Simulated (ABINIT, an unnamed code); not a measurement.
Consider BAs, space group F-43m.

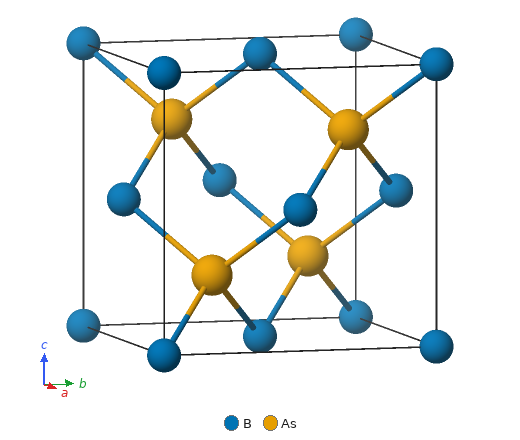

The structure (boron blue, arsenic orange). Bonds to atoms that aren't drawn are left out. Some periodic images of atoms are drawn too.

It takes space group F-43m (No. 216, cubic). Conventional cell: a = 4.732 Å, b = 4.732 Å, c = 4.732 Å, α = 90.00°, β = 90.00°, γ = 90.00°. B has 4 As at 2.05 Å nearest. Nearest to As lie 4 B at 2.05 Å. Farther neighbours are not listed.

```
B As
1.0
     0.00000    2.36605    2.36605
     2.36605    0.00000    2.36605
     2.36605    2.36605    0.00000
B As
1 1
Direct
  0.00000 0.00000 0.00000
  0.25000 0.25000 0.25000
```

Method: DFT LDA, scalar-relativistic, plane waves, PseudoDojo norm-conserving pseudopotentials (unnamed code). Run with cutoff 1142.88 eV, 12×12×12 k-mesh, fixed occupations, PAW set nc.

**Question.** Predict the static dielectric tensor (ions relaxed, fixed cell).

Cubic symmetry reduces a second-rank tensor to one number. Polar modes add to the electronic screening, so the static value lies above ε∞ (9.60 on average), here by 0.12. The static dielectric tensor (ions relaxed, fixed cell) is isotropic, 9.72.

Static dielectric tensor (ions relaxed, fixed cell):

```
9.72 0.00 0.00
0.00 9.72 0.00
0.00 0.00 9.72
```

Run time: 29 s on 8 threads of Intel Xeon 6975P-C (Granite Rapids), shared host (unnamed code, DFPT phonons, LDA, BAs, 2 atoms, k-mesh 12×12×12, cutoff 1142.9 eV).

[Host names and launcher messages were left out of these logs when they were recorded.]

[Logs are printed without paths, hosts, clocks, repeated set-up lines and the standing remarks that a program may print on its own settings, such as how far it seeks lower states.]

[Hosts, paths, dates, database ids (printed as entryN), source tags and the programs' standing remarks are cut or masked in the printed files.]
